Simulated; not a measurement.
# SiO₂: zone-centre modes as displacements

Stishovite (SiO₂, space group P4₂/mnm, No. 136), with a = 4.185 Å and c = 2.668 Å. The arrows show how the atoms move in three of the vibrations at the zone centre; half a period later all arrows turn round. Modes computed with r²SCAN by linear response (a plane-wave cutoff of 500 eV and 6 × 6 × 8 k-points), at the computed lattice constants.

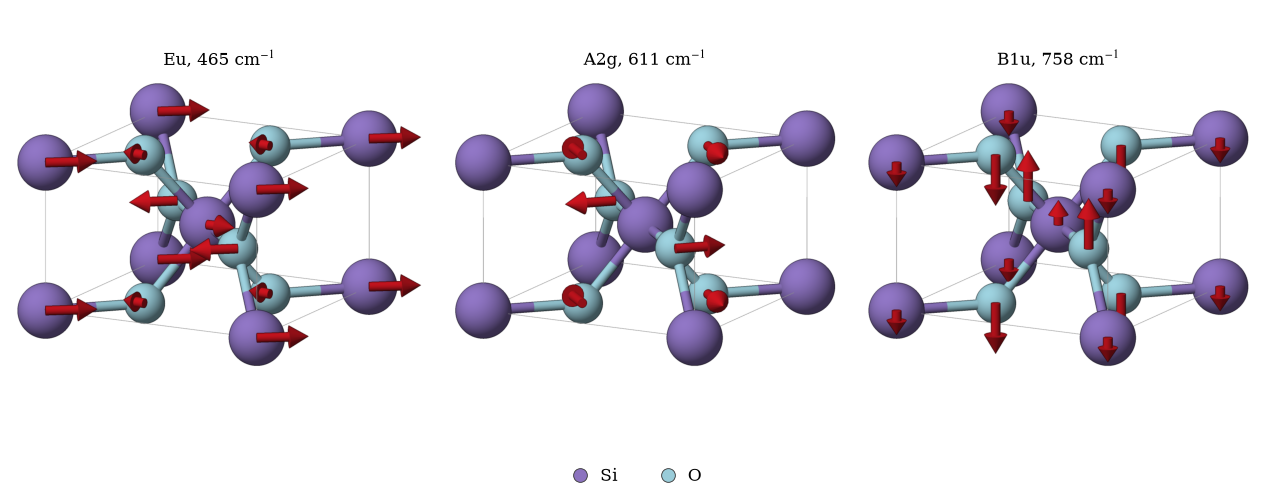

The Eu mode at 465 cm⁻¹ is twofold, so the motion can also point elsewhere; in it Si has 51 % of the kinetic energy. The A2g mode at 611 cm⁻¹: only O atoms move. The B1u mode at 758 cm⁻¹: O has 83 % of the kinetic energy.

Cost of the run (DFPT phonons, r2SCAN, SiO2, 6 atoms, k-mesh 6×6×8, cutoff 500 eV): 3.9 min of wall time on 4 threads of Intel Xeon at 2.50GHz (Skylake/Cascade Lake), shared host.
